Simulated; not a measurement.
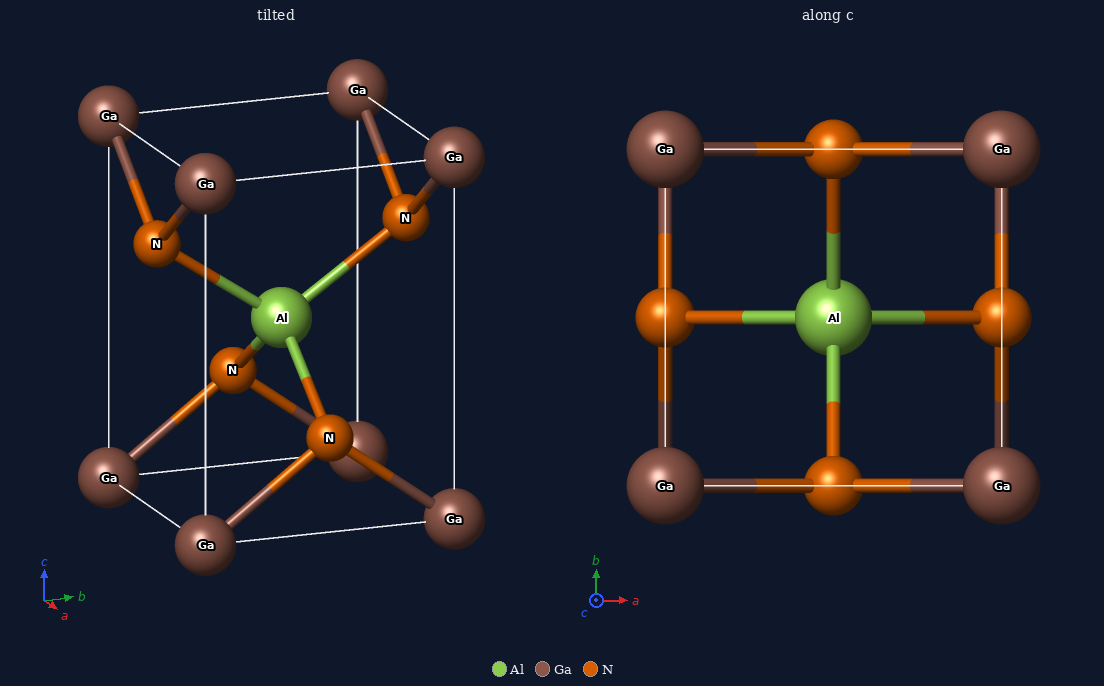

Drawn in the ball-and-stick manner and seen slightly off an axis and along the c axis. The frame is the conventional unit cell; atoms at its boundary are shown with their periodic copies.

AlGaN2, space group P-4m2 (No. 115), a = 3.08 Å, b = 3.08 Å, c = 4.33 Å, α = 90.00°, β = 90.00°, γ = 90.00°.

Results below were computed with DFT LDA, scalar-relativistic, plane waves, PAW; the settings were plane waves up to 420 eV, 8×8×6 k-points, no spin polarisation.

Predict the gap.

Answer. An insulator at this level, with a gap of 3.28 eV on the k-mesh (the true edges may lie between mesh points, so the gap can be somewhat smaller).

Its origin is a structure listed in the Materials Project. It was relaxed with the program, DFT LDA, scalar-relativistic, plane waves, PAW under a constraint or pressure on the cell, so some stress remains.

At this level of theory the cell isn't at rest (compressed, at 8 GPa), so its distances can differ from those at equilibrium, the more so the softer the solid.

The LDA cell relaxation behind this (4 atoms in its input) took 31 s on one thread of Intel Xeon Platinum 8488C (Sapphire Rapids), with a peak memory of 0.41 GiB. The host was shared with other jobs. The program was a development build.
